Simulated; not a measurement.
# C_Zn (+2) in a 80-atom cell of CaZnC2O6 (R-3), part 3 of 3

Wanted: the geometry of C_Zn at charge +2 in CaZnC2O6 (R-3), and the states that it brings. We take a cell of 80 host atoms with 1 Zn taken out and 1 C put in.

Plane-wave PAW DFT, PBEsol; relaxation and single points of a defect supercell at fixed charge in a uniform background.

So far. Step 3 (Relaxing the atoms): Among the atoms that came to bonding distance: O16–C12 1.37 Å (from 2.10); O17–C12 1.38 Å (from 2.10); O18–C12 1.39 Å (from 2.10).

**4. Single point on the relaxed structure**

Level of this step: plane-wave PAW DFT, PBEsol; single point of a charged defect supercell on the structure relaxed with PBEsol.

The relaxed structure is kept and the sampling changed to a 2×2×2 shifted mesh. This run also reports how far each state near the gap is spread, and the spin density at the nuclei.

The sampling is now a 2×2×2 shifted mesh.

The input, qp2_M2.point/input.yaml:

```yaml
crystal:
  checkpoint: "../qp2_M2.relax_smeared.run"
  host: checkpoint
total_charge: 2
basis:
  ecutwfc: 420
  xc_grid: 2
hamiltonian:
  xc: pbesol
kpoints:
  mp_grid: { grid: [2, 2, 2], shift: [0.5, 0.5, 0.5] }
magnetization:
  spin_polarized: true
  initial_magnetization: 2
  spin_locking: { lock_magnetization: hard }
scf:
  occupations: { method: fermi_dirac, width: 0.01 }
  max_iter: 60
output:
  forces: true
  eigenvalues: true
  charged_corrections:
    epsilon: [3.38, 3.38, 2.61]
    static_epsilon: [10.54, 10.54, 8.61]
    defect_position: [0.25, 0.25, 0.75]
  eigenstates: { localisation: true }
  populations: true
  efg: {}
checkpoint:
  read: "../qp2_M2.relax_smeared.run"
  write: "../qp2_M2.point.run"
  compress: false
  write_wavefunctions: false
  write_every: 100000
```

Launch:

```bash
dft run input.yaml --threads 4 --pin off --max-ram 7536MiB --backend cpu --events-out ev --progress --plain --runs-dir out
```

Numbers of over 12 decimals in the logs are rounded to 6 here.

The program printed:

```text
[...]
crystal.checkpoint: the structure is that of <dir>, a `relax` run, at its step 13: its result, under pbesol at a charge of 2 e; 80 atoms read, 0 with a starting moment; crystal.structure_sha256 for this input is
[...]
Crystal: 80 atoms, lattice volume = 851.613 Å³
Basis set: ecut = 420 eV, 16631 PW (Γ), exchange–correlation on 162×162×162 points (8 copies of the dense FFT grid, shifted against one another)
Bands: 340, of which v1, the nominal top of the filled ones, is band 259 counted from 1 (258 counted from 0)
Symmetry: 1 space group operations
[...]
k-points: 4 of 8 (time reversal used)
[...]
Stability of the state it starts from, as read at its close in the collinear treatment: not read negative (Ritz values of 1 − χ₀K, real part plus size of imaginary part, from 1.0 to 1.0, by its mixing steps under no symmetry); [...]
Starting moments: Σ|m| = 2 μB on 80 of 80 sites; this step starts from the density that it was given
[...]
SCF iter  14: F=-68466.998478 eV  HF=-68466.998478 eV  |F-HF|=1.46e-10  |Δ(HF+E_count)|=   4.42e-9  Δρ=2.77e-7 (↑1.61e-7 ↓2.77e-7)  dr2=1.70e-9  dr2_m=9.83e-11  M=2.000 μB ∫|m|=2.147 μB  ethr=5.49e-12  ⟨swp⟩=2.0  Hψ=4824  notcnv=0
SCF 1 converged in 14 iterations: F = -68466.998478 eV  dr2 = 1.70e-9
[...]
SCF converged after 14 iterations
[...]
Magnetization: 2.0000 μB (260.0000 up, 258.0000 down)
Absolute magnetization: 2.1512 μB (∫|ρ↑−ρ↓|, with the PAW one-centre terms)
[...]
Per-site moments (μB) at R_I (Å): [(0.000198403, 0.962919), (0.012652, 0.853050), (0.00370265, 0.510452), [... 77 left out ...]
Free energy (F): -68466.998478 eV
[...]
Internal energy: -68466.993275 eV  (E = F + TS)
E sigma→0 (E₀):  -68466.995877 eV
Entropy (-TS):   -0.005203 eV (-0.065 meV/atom)
Fermi energy:    5.921865 (↑ 7.916398, ↓ 5.439548) eV
[...]
--- Forces (eV/Å), atoms counted from 1 ---
  atom   1  Ca    -0.00517464     0.00474471     0.00637862
  atom   2  Zn     0.00796708    -0.00261715     0.01566370
  atom   3  C      0.00208650    -0.01205387    -0.00701733
  [... 8 atoms left out ...]
  atom  12  C      0.00891560     0.02094832     0.01347741
  [... 2 atoms left out ...]
  atom  15  O      0.00652745     0.00404707     0.02872076
  atom  16  O     -0.01110399     0.00164949    -0.00155728
  atom  17  O     -0.01435045    -0.03327602    -0.04822837
  atom  18  O     -0.01387852    -0.00070743     0.03091855
  atom  19  O      0.00205672     0.00489532    -0.02068458
  atom  20  O      0.01952393    -0.00024778    -0.02838142
  [... 26 atoms left out ...]
  atom  47  O      0.01644827     0.00129503    -0.01897346
  [... 5 atoms left out ...]
  atom  53  C      0.03733498     0.00664631     0.00452375
  [... 27 atoms left out ...]
  max |Σ_I F_I| component: 3.58e-5 eV/Å
--- PAW observables at the nuclei: V_zz in 10²¹ V/m², potentials from the cell's mean, atoms counted from 1 ---
  [... 4 lines on atoms farther from the defect left out ...]
  atom   3  C  V_zz =    -2.775122   η = 0.2614   by run symmetry: allowed
            electrostatic potential = -408.833494 V   contact ρ = 860.228918 e/Å³   contact ρ_s (e/Å³): all electrons +0.083476, valence +0.089710
  [... 16 lines on atoms farther from the defect left out ...]
  atom  12  C  V_zz =    -4.832698   η = 0.0849   by run symmetry: allowed
[...]
atom  15  O  V_zz =   -10.531027   η = 0.8534   by run symmetry: allowed
[...]
atom  16  O  V_zz =   +16.437114   η = 0.7621   by run symmetry: allowed
[...]
atom  17  O  V_zz =   +16.555613   η = 0.6609   by run symmetry: allowed
[...]
atom  18  O  V_zz =   +16.307072   η = 0.7680   by run symmetry: allowed
[...]
atom  19  O  V_zz =    -9.392203   η = 0.9414   by run symmetry: allowed
[...]
atom  20  O  V_zz =    -9.915145   η = 0.9278   by run symmetry: allowed
[...]
atom  47  O  V_zz =   -11.638109   η = 0.7291   by run symmetry: allowed
[...]
atom  53  C  V_zz =    -2.365739   η = 0.6198   by run symmetry: allowed
[...]
F Makov-Payne    = n/a  (the rows are of the electrons' constant alone; dft place-levels tells what screens the charge)
[...]
--- Band table (eV; the first three rows and the last of 8) ---
[...]
[... further k-points left out ...]
--- Löwdin populations: 80 sites ---
  site symbol       q [e]    m [muB]
     0     Ca      8.2836    -0.0003
     1     Zn     10.4838     0.0099
     2      C      3.2857     0.0038
  [... 8 atoms left out ...]
    11      C      3.4633     0.7272
  [... 2 atoms left out ...]
    14      O      6.5457     0.0387
    15      O      6.3396     0.0618
    16      O      6.2859     0.0140
    17      O      6.2981     0.0659
    18      O      6.5256     0.0757
    19      O      6.5369     0.0574
  [... 26 atoms left out ...]
    46      O      6.5076     0.0041
  [... 5 atoms left out ...]
    52      C      3.3073     0.0318
  [... 27 atoms left out ...]
  spilling = 0.010382 (of n_electrons = 518.000000)
```

Run time: 1.8 min. Hardware: 4 threads of Intel Xeon 6975P-C (Granite Rapids), shared host; peak memory 5.8 GiB.

Under PBEsol at a 2×2×2 shifted mesh the largest force component on this structure is 0.05 eV/Å.

From eigenstates.tsv, first k-point; energies on the run's zero. The participation number counts the atoms that a state is spread over, of 80; bands count from 0.

```
spin  band  energy (eV)  occupation  participation  largest share on  share
down   250        4.942        1.00           15.9               O39   0.10
down   251        4.965        1.00           19.1               O68   0.10
down   252        5.018        1.00           12.8               O38   0.13
down   253        5.275        1.00           15.0               O15   0.16
down   254        5.352        1.00           20.9               O19   0.12
down   255        5.380        1.00           35.1               O15   0.06
down   256        5.463        0.09           32.5               O68   0.06
down   257        5.498        0.00           22.3               O19   0.09
down   258        5.508        0.00           28.7               O57   0.07
down   259        8.285        0.00            3.1               C12   0.55
down   260        9.460        0.00           18.8               C34   0.16
  up   254        5.242        1.00           11.9               O19   0.19
  up   255        5.309        1.00           34.2               O15   0.06
  up   256        5.389        1.00           29.4                O5   0.06
  up   257        5.407        1.00           21.2               O66   0.09
  up   258        5.429        1.00           32.2                O9   0.05
  up   259        6.397        1.00            3.7               C12   0.48
  up   260        9.420        0.00           18.1               C34   0.16
  up   261        9.804        0.00           37.7               C34   0.08
  up   262        9.963        0.00           18.0               C34   0.17
  up   263       10.004        0.00            7.1                C3   0.30
  up   264       10.245        0.00           30.8               C53   0.12
```

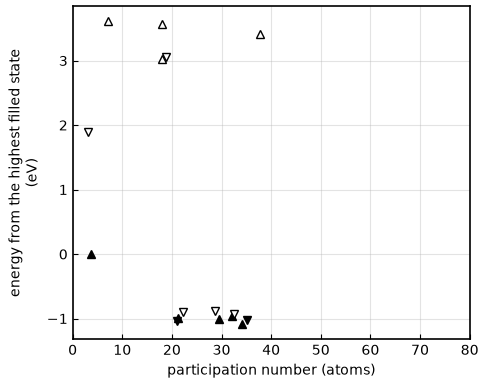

States next to the filling edge at the first k-point: energy against spread. Filled marks are occupied, open marks empty; triangles up and down are the spins.

Valence electrons by atom (Löwdin), nearest atoms first, with the excess over far atoms of the same element, which can also hold differences between inequivalent host sites (the log counts sites from 0):

```
atom  distance from the centre (Å)  electrons  excess
 C12                          0.87      3.463   0.167
 O17                          1.69      6.286  -0.348
 O18                          1.77      6.298  -0.336
 O16                          1.97      6.340  -0.294
 O19                          2.32      6.526  -0.108
 O15                          2.41      6.546  -0.088
 O20                          2.42      6.537  -0.097
  C3                          2.82      3.286  -0.011
```

The largest moments in the atoms' spheres: C12 0.29, O18 0.05, O16 0.05, O19 0.04, O20 0.03, O49 0.03 μB.

Contact couplings A = (2/3) μ0 ge μB gN μN ρs / (2S h), for each element's most abundant magnetic isotope:

```csv
atom,isotope,distance from the centre (Å),contact spin density (e/Å³),A (MHz)
C12,13C,0.87,3.32,276.4
O17,17O,1.69,1.05,-47.3
O18,17O,1.77,0.529,-23.7
C53,13C,2.95,0.272,22.7
C3,13C,2.82,0.0835,7.0
C34,13C,2.96,0.0586,4.9
O15,17O,2.41,0.108,-4.9
O80,17O,3.95,0.0762,-3.4
O20,17O,2.42,0.0716,-3.2
O19,17O,2.32,0.0670,-3.0
```

**5. Outcome**

```json
{"charge": "+2", "total moment": "2.00 μB, locked in the input", "energy over the lowest state of this charge, uncorrected": "1.61 eV", "energy gained in the first finished relaxation of this state as set up": "6.15 eV, from the randomly displaced start", "largest displacement from the ideal sites": "0.87 Å", "neighbours of C12": "O 1.37, O 1.38, O 1.39, C 2.38, C 2.43, C 2.54 Å", "move of C12 off its site": "0.87 Å", "states at the filling edge": "filled in part"}
```

At charge +2 the cell relaxes by 6.15 eV from its start (a figure that depends in part on that start) in its first finished relaxation; after the last one (PBEsol) atoms stand up to 0.87 Å from the ideal sites. Another run of this charge, with another spin or start, lies 1.61 eV lower under PBEsol at a 2×2×2 shifted mesh, so this is not the ground state. The energy fell by 6.147 eV from the randomly displaced start; against the sites as typed, C12 ends farthest off, by 0.87 Å, once the mean shift is taken out. C12 ends 0.87 Å from where it was put, so the defect's name tells the start alone. Under PBEsol at a 2×2×2 shifted mesh, some levels at the filling edge are filled in part, under a smearing of 0.01 eV. Fixed occupations did not converge here, and a width of 0.01 eV did. What this leaves open: PBEsol makes the gap too small and tends to spread out bound carriers.

[Logs are printed without paths, hosts, clocks, repeated set-up lines and the standing remarks that a program may print on its own settings, such as how far it seeks lower states.]

[Hosts, paths, dates, database ids (printed as entryN), source tags and the programs' standing remarks are cut or masked in the printed files.]

[A defect's name tells the site on which it was built; relaxed atoms can leave that site.]

[For some hosts the program warned that the k-mesh of the response run may be too coarse for force constants and the static dielectric constant; such warnings are not shown here.]
